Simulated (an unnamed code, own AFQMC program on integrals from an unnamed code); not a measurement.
**ZrC2H6Se2Cl2 (singlet): AFQMC on the coupled-cluster ladder, def2-SVP**

How near does AFQMC come to the top of the ladder for ZrC2H6Se2Cl2 (singlet)?

Computed with the unnamed code, Gaussian basis, and an in-house AFQMC program on its integrals; all values are calculated. Level: def2-SVP, frozen cores.

The runs, in order: PBE (unrestricted); CCSD(T) on RHF; CCSD(T) on RHF; r2SCAN (unrestricted); MP2 on RHF; PBE0 (unrestricted); B3LYP (unrestricted); wB97M-V (unrestricted); B2PLYP (unrestricted); Phaseless AFQMC, CISD trial on RHF; Phaseless AFQMC, single-determinant trial on RHF; UHF.

2 further runs of the same task are left out: 2 that didn't finish.

### Step 1. The geometry

The geometry is a PBE0/def2-SVP stationary point (not a proven minimum). No spin-orbit coupling is included. Elements past krypton take def2 core potentials. The filled d shell of Se may be among the frozen orbitals whatever the setting's name suggests; the logs give the count.

13 atoms, charge 0, spin multiplicity 1.

Atoms are counted from 1 here; the program's logs count them from 0.

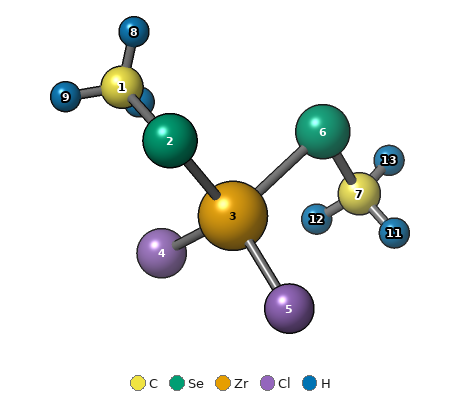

The structure; carbon yellow, selenium teal, zirconium amber, chlorine purple, hydrogen blue; atoms are numbered from 1 in the order of the file.

### Step 2. PBE (unrestricted)

File in.yaml:

```yaml
crystal:
  periodic: [false, false, false]
  atoms:
    - {symbol: C, position_ang: [0.011018, -2.885729, 0.122542]}
    - {symbol: Se, position_ang: [-0.225499, -2.224367, -1.720193]}
    - {symbol: Zr, position_ang: [-0.780780, 0.101884, -0.908970]}
    - {symbol: Cl, position_ang: [-2.233456, 0.143309, 0.944727]}
    - {symbol: Cl, position_ang: [-1.553219, 1.405440, -2.691165]}
    - {symbol: Se, position_ang: [1.479576, 0.951757, -0.131873]}
    - {symbol: C, position_ang: [0.849696, 2.654791, 0.638869]}
    - {symbol: H, position_ang: [1.015230, -3.322410, 0.188297]}
    - {symbol: H, position_ang: [-0.754499, -3.647812, 0.313187]}
    - {symbol: H, position_ang: [-0.076397, -2.088660, 0.876371]}
    - {symbol: H, position_ang: [0.644683, 3.375630, -0.162433]}
    - {symbol: H, position_ang: [-0.042184, 2.505282, 1.261465]}
    - {symbol: H, position_ang: [1.665830, 3.030884, 1.269185]}
basis:
  gaussian: {orbitals: def2-SVP}
magnetization: {spin_polarized: true, initial_magnetization: 0}
hamiltonian: {xc: {name: PBE}}
output: {orbitals: {seedname: orbitals}}
```

Command:

```console
dft run in.yaml --threads 2 --pin off --events-out ev --progress --plain --max-ram 11520MiB --backend cpu
```

What it wrote:

```text
Functional definition: PBE
  name "PBE"
  cite "Perdew, Burke & Ernzerhof, Phys. Rev. Lett. 77, 3865 (1996) doi:10.1103/PhysRevLett.77.3865"
  parent pbe
  parameter kappa = 0.804
  parameter beta = 0.06672455060314922
  exchange = pbe_x(kappa = kappa, mu = beta*pi^2/3)
  correlation = pbe_c(beta = beta)
2024 factors; their error is unknown
mean field evaluation 1: about -159135.3752 eV, gradient 4.7e1 eV
mean field evaluation 2: about -159114.0385 eV, gradient 7.3e1 eV
mean field evaluation 4: about -159145.3823 eV, gradient 1.2e1 eV
mean field evaluation 8: about -159146.2276 eV, gradient 1.7e-1 eV
mean field evaluation 16: about -159145.9907 eV, gradient 8.7e-4 eV
mean field -159145.99065196 eV, -5848.5072834325 hartree, gradient 5.6e-5 eV, S^2 0.000000; 0 other end points of the search recorded, 0 dependent functions left out
reference -159145.99073437 eV, -5848.5072864610 hartree; 66, 66 occupied and 123, 123 virtual orbitals, 2024 factors
Total energy: -159145.99073437 eV, -5848.5072864610 hartree
```

Run time: 8.5 s. Hardware: 2 threads of AMD EPYC 7R13 (Zen 3), shared host; peak memory 0.72 GiB.

From the report: ⟨S²⟩ of the determinant 0.000 (pure singlet: 0.00).

### Step 3. CCSD(T) on RHF

Edit in.yaml of step 2 so:

```diff
@@ -18,4 +18,3 @@
   gaussian: {orbitals: def2-SVP}
-magnetization: {spin_polarized: true, initial_magnetization: 0}
-hamiltonian: {xc: {name: PBE}}
-output: {orbitals: {seedname: orbitals}}
+magnetization: {spin_polarized: false}
+correlation: {method: ccsd_t, electrons: outside_noble_gas, hamiltonian_folder: ham}
```

Command:

```console
dft run in.yaml --threads 2 --pin off --events-out ev --progress --plain --max-ram 34560MiB --backend cuda --devices 0, --max-vram 37GiB
```

What it wrote, shortened:

```text
Functional definition: HF
  name "HF"
  cite "Fock, Z. Phys. 61, 126 (1930) doi:10.1007/BF01340294"
  parent pbe
[...]
1867 factors; integrals over basis functions are off by at most 1.2e-3 eV
[...]
mean field -159016.68496059 eV, -5843.7553869213 hartree, gradient 2.1e-6 eV, S^2 0.000000; 0 other end points of the search recorded, 0 dependent functions left out
44 core orbitals not correlated: weight in the atoms' cores, before any rotation towards them, 0.992 or more for the frozen orbitals, at most 0.006 for the correlated occupied ones
reference -159016.68496059 eV, -5843.7553869213 hartree; 22, 22 occupied and 123, 123 virtual orbitals, 1867 factors
second order -24.52236968 eV of doubles, -0.00000000 eV of singles
cycle   1  -25.41407475 eV  change   -8.9e-1 eV  update   1.8e-1
[...]
cycle  10  -26.31738373 eV  change    4.7e-5 eV  update   3.9e-5
perturbative correction -0.99125917 eV, -0.0364281024 hartree
Total energy: -159043.99360349 eV, -5844.7589610373 hartree
```

Run time: 9.5 s. Hardware: 1 × NVIDIA H100 80GB HBM3 with 2 threads of AMD EPYC 7R13 (Zen 3), shared host; peak host memory 0.85 GiB.

From the report: correlation -27.3086 eV; T1 0.018; largest double amplitude 0.03.

This run also writes the integrals to the folder ham.

### Step 4. CCSD(T) on RHF

Edit in.yaml of step 3 so:

```diff
@@ -17,4 +17,4 @@
 basis:
-  gaussian: {orbitals: def2-SVP}
+  gaussian: {orbitals: def2-TZVPP}
 magnetization: {spin_polarized: false}
-correlation: {method: ccsd_t, electrons: outside_noble_gas, hamiltonian_folder: ham}
+correlation: {method: ccsd_t, electrons: outside_noble_gas}
```

The command is unchanged.

What it wrote, shortened:

```text
Functional definition: HF
  name "HF"
  cite "Fock, Z. Phys. 61, 126 (1930) doi:10.1007/BF01340294"
  parent pbe
[...]
2373 factors; integrals over basis functions are off by at most 1.2e-3 eV
[...]
mean field -159044.18542946 eV, -5844.7660105117 hartree, gradient 3.2e-6 eV, S^2 0.000000; 0 other end points of the search recorded, 0 dependent functions left out
44 core orbitals not correlated: weight in the atoms' cores, before any rotation towards them, 0.992 or more for the frozen orbitals, at most 0.006 for the correlated occupied ones
reference -159044.18542946 eV, -5844.7660105117 hartree; 22, 22 occupied and 316, 316 virtual orbitals, 2373 factors
second order -31.80829840 eV of doubles, -0.00000000 eV of singles
cycle   1  -32.60301073 eV  change   -7.9e-1 eV  update   1.8e-1
[...]
cycle  10  -33.66129663 eV  change    3.7e-5 eV  update   4.6e-5
perturbative correction -1.72343598 eV, -0.0633351042 hartree
Total energy: -159079.57016207 eV, -5846.0663754508 hartree
```

Wall time 16 s (1 × NVIDIA H100 80GB HBM3 with 2 threads of AMD EPYC 7R13 (Zen 3), shared host); peak host memory 0.91 GiB.

From the report: correlation -35.3847 eV; T1 0.017; largest double amplitude 0.03.

### Step 5. r2SCAN (unrestricted)

Edit in.yaml of step 4 so:

```diff
@@ -17,4 +17,4 @@
 basis:
-  gaussian: {orbitals: def2-TZVPP}
-magnetization: {spin_polarized: false}
-correlation: {method: ccsd_t, electrons: outside_noble_gas}
+  gaussian: {orbitals: def2-SVP}
+magnetization: {spin_polarized: true, initial_magnetization: 0}
+hamiltonian: {xc: {name: r2SCAN}}
```

Command:

```console
dft run in.yaml --threads 2 --pin off --events-out ev --progress --plain --max-ram 11520MiB --backend cpu
```

What it wrote:

```text
Functional definition: r2SCAN
  name "r2SCAN"
  cite "Furness, Kaplan, Ning, Perdew & Sun, J. Phys. Chem. Lett. 11, 8208 (2020) doi:10.1021/acs.jpclett.0c02405"
  cite "Furness, Kaplan, Ning, Perdew & Sun, J. Phys. Chem. Lett. 11, 9248 (2020) doi:10.1021/acs.jpclett.0c03077"
  parent r2scan
  parameter k0 = 0.174
  parameter k1 = 0.065
  parameter a1 = 4.9479
  exchange = r2scan_x(k0 = k0, k1 = k1, a1 = a1)
  correlation = r2scan_c
2024 factors; their error is unknown
mean field evaluation 1: about -159168.4492 eV, gradient 4.0e1 eV
mean field evaluation 2: about -159156.8279 eV, gradient 5.7e1 eV
mean field evaluation 4: about -159175.9296 eV, gradient 1.0e1 eV
mean field evaluation 8: about -159176.5211 eV, gradient 2.2e-1 eV
mean field evaluation 16: about -159176.2847 eV, gradient 9.4e-4 eV
mean field -159176.28470780 eV, -5849.6205694507 hartree, gradient 8.2e-5 eV, S^2 0.000000; 0 other end points of the search recorded, 0 dependent functions left out
reference -159176.28474616 eV, -5849.6205708603 hartree; 66, 66 occupied and 123, 123 virtual orbitals, 2024 factors
Total energy: -159176.28474616 eV, -5849.6205708603 hartree
```

Wall time 20 s (2 threads of AMD EPYC 7R13 (Zen 3), shared host); peak memory 0.72 GiB.

From the report: ⟨S²⟩ of the determinant 0.000 (pure singlet: 0.00).

### Step 6. MP2 on RHF

Edit in.yaml of step 5 so:

```diff
@@ -17,4 +17,4 @@
 basis:
-  gaussian: {orbitals: def2-SVP}
-magnetization: {spin_polarized: true, initial_magnetization: 0}
-hamiltonian: {xc: {name: r2SCAN}}
+  gaussian: {orbitals: "def2-QZVPP.json"}
+magnetization: {spin_polarized: false}
+correlation: {method: mp2, electrons: outside_noble_gas}
```

Command:

```console
dft run in.yaml --threads 2 --pin off --events-out ev --progress --plain --max-ram 34560MiB --backend cuda --devices 0, --max-vram 37GiB
```

What it wrote:

```text
Functional definition: HF
  name "HF"
  cite "Fock, Z. Phys. 61, 126 (1930) doi:10.1007/BF01340294"
  parent pbe
  exchange = exact_x
  correlation = 0
4239 factors; integrals over basis functions are off by at most 9.2e-4 eV
mean field evaluation 1: about -159043.0066 eV, gradient 3.7e1 eV
mean field evaluation 2: about -159043.2880 eV, gradient 3.8e1 eV
mean field evaluation 4: about -159047.5049 eV, gradient 6.3e0 eV
mean field evaluation 8: about -159047.6471 eV, gradient 6.5e-1 eV
mean field evaluation 16: about -159047.6491 eV, gradient 3.8e-6 eV
mean field -159047.64910517 eV, -5844.8932982465 hartree, gradient 3.8e-6 eV, S^2 0.000000; 0 other end points of the search recorded, 0 dependent functions left out
44 core orbitals not correlated: weight in the atoms' cores, before any rotation towards them, 0.992 or more for the frozen orbitals, at most 0.006 for the correlated occupied ones
reference -159047.64910517 eV, -5844.8932982465 hartree; 22, 22 occupied and 627, 627 virtual orbitals, 4239 factors
second order -34.36420679 eV of doubles, -0.00000000 eV of singles
Total energy: -159082.01331196 eV, -5846.1561595530 hartree
```

Run time: 13 s. Hardware: 1 × NVIDIA H100 80GB HBM3 with 2 threads of AMD EPYC 7R13 (Zen 3), shared host; peak host memory 1.4 GiB.

### Step 7. PBE0 (unrestricted)

Edit in.yaml of step 6 so:

```diff
@@ -17,4 +17,5 @@
 basis:
-  gaussian: {orbitals: "def2-QZVPP.json"}
-magnetization: {spin_polarized: false}
-correlation: {method: mp2, electrons: outside_noble_gas}
+  gaussian: {orbitals: def2-SVP}
+magnetization: {spin_polarized: true, initial_magnetization: 0}
+hamiltonian: {xc: {name: PBE0}}
+output: {orbitals: {seedname: orbitals}}
```

Command:

```console
dft run in.yaml --threads 2 --pin off --events-out ev --progress --plain --max-ram 11520MiB --backend cpu
```

What it wrote:

```text
Functional definition: PBE0
  name "PBE0"
  cite "Adamo & Barone, J. Chem. Phys. 110, 6158 (1999) doi:10.1063/1.478522"
  cite "Perdew, Burke & Ernzerhof, Phys. Rev. Lett. 77, 3865 (1996) doi:10.1103/PhysRevLett.77.3865"
  parent pbe
  parameter a = 0.25
  parameter kappa = 0.804
  parameter beta = 0.06672455060314922
  exchange = (1 - a)*pbe_x(kappa = kappa, mu = beta*pi^2/3) + a*exact_x
  correlation = pbe_c(beta = beta)
1867 factors; integrals over basis functions are off by at most 1.2e-3 eV
mean field evaluation 1: about -159146.1644 eV, gradient 3.4e1 eV
mean field evaluation 2: about -159139.8371 eV, gradient 4.7e1 eV
mean field evaluation 4: about -159151.6185 eV, gradient 4.8e0 eV
mean field evaluation 8: about -159151.9175 eV, gradient 3.0e-1 eV
mean field evaluation 16: about -159151.9179 eV, gradient 1.5e-4 eV
mean field -159151.91788778 eV, -5848.7251053314 hartree, gradient 6.0e-5 eV, S^2 0.000000; 0 other end points of the search recorded, 0 dependent functions left out
reference -159151.91794953 eV, -5848.7251076007 hartree; 66, 66 occupied and 123, 123 virtual orbitals, 1867 factors
Total energy: -159151.91794953 eV, -5848.7251076007 hartree
```

Wall time 15 s (2 threads of AMD EPYC 7R13 (Zen 3), shared host); peak memory 1.3 GiB.

From the report: ⟨S²⟩ of the determinant 0.000 (pure singlet: 0.00).

### Step 8. B3LYP (unrestricted)

Edit in.yaml of step 7 so:

```diff
@@ -19,3 +19,2 @@
 magnetization: {spin_polarized: true, initial_magnetization: 0}
-hamiltonian: {xc: {name: PBE0}}
-output: {orbitals: {seedname: orbitals}}
+hamiltonian: {xc: {name: B3LYP}}
```

Same command.

What it wrote, shortened:

```text
Functional definition: B3LYP
  name "B3LYP"
  cite "Stephens, Devlin, Chabalowski & Frisch, J. Phys. Chem. 98, 11623 (1994) doi:10.1021/j100096a001"
  cite "Becke, Phys. Rev. A 38, 3098 (1988) doi:10.1103/PhysRevA.38.3098"
  cite "Lee, Yang & Parr, Phys. Rev. B 37, 785 (1988) doi:10.1103/PhysRevB.37.785"
  cite "Vosko, Wilk & Nusair, Can. J. Phys. 58, 1200 (1980) doi:10.1139/p80-159"
[...]
1867 factors; integrals over basis functions are off by at most 1.2e-3 eV
[...]
mean field -159181.59563728 eV, -5849.8157425093 hartree, gradient 2.7e-5 eV, S^2 0.000000; 0 other end points of the search recorded, 0 dependent functions left out
reference -159181.59601487 eV, -5849.8157563854 hartree; 66, 66 occupied and 123, 123 virtual orbitals, 1867 factors
Total energy: -159181.59601487 eV, -5849.8157563854 hartree
```

Wall time 15 s (2 threads of AMD EPYC 7R13 (Zen 3), shared host); peak memory 1.5 GiB.

From the report: ⟨S²⟩ of the determinant 0.000 (pure singlet: 0.00).

(Part 1 of 2 ends here.)
